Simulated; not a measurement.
# Phonons of KF

KF (space group Pm3̄m, No. 221), a = 3.176 Å. The phonons were computed with PBEsol by density-functional perturbation theory on 4 × 4 × 4 wavevectors, at the computed lattice constants. The density of states is smoothed a little.

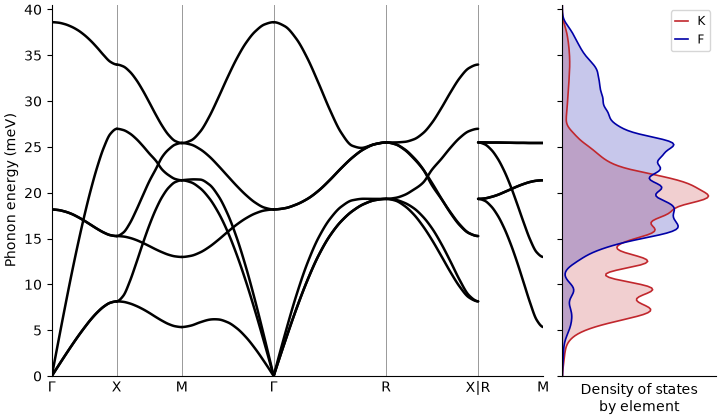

The top of the dispersion is 38.6 meV, reached at Γ. In the lowest 30 % of the frequency range K has 89 % of the density of states, in the highest quarter F has 82 %. The slopes of the acoustic branches next to Γ give speeds of sound towards X of 1.7 km/s for the two transverse waves and 5.7 km/s for the longitudinal one. Along Γ–X, for example, the two lowest branches coincide: they are the transverse acoustic pair, which reaches 8.1 meV at X. With these modes the heat capacity at 300 K is 95 % of the Dulong–Petit value. The zero-point energy comes to 28.7 meV per atom. The LO–TO splitting is included. It puts the highest mode at Γ, approached from X, at 38.6 meV; without it all modes there would lie at 18.2 meV or below.

KF normally takes another structure (Fm3̄m).

Cost of the run (DFPT phonons and Raman tensors, PBEsol, KF, 2 atoms, k-mesh 8×8×8, cutoff 420 eV, q-mesh 4×4×4): 2.3 min of wall time on 4 threads of Arm Neoverse V2, overloaded host.
